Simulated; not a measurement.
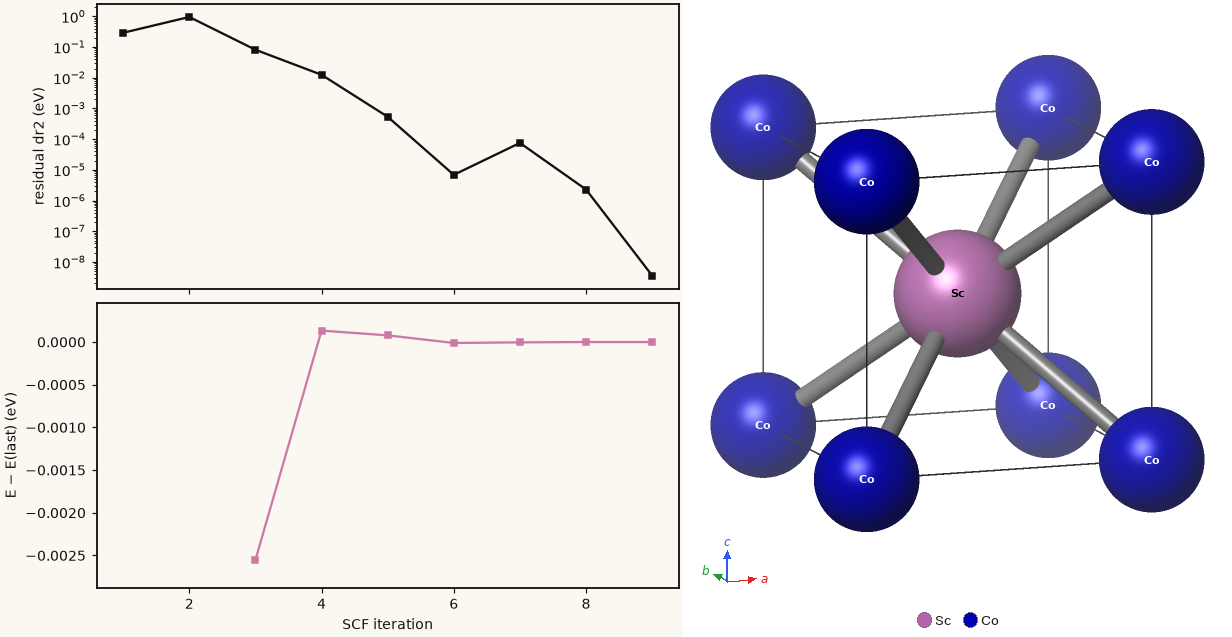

Beside the plot: the structure in its conventional cell.

The plot shows the SCF iterations of a calculation: density residual dr2, Harris–Foulkes energy less its last value. The starting density is a sum of atomic densities corrected by a trained network. The first two energies lie far off the scale and aren't drawn.

ScCo (Pm-3m, 2 atoms in the cell); the program, DFT, r2SCAN, PAW with the program's default frozen-core files, scalar-relativistic; cutoff 500 eV, 10×10×10 k-mesh, Fermi–Dirac smearing of 0.05 eV, no spin polarisation.

Question: How did this run end?

Answer: The run converged; it took 9 iterations. The residual falls unevenly and jumps up by a factor of two or more twice on the way down.

The run behind this (2 atoms in its input) needed 8 s of wall time on one thread (processor not recorded). The program was a development build.
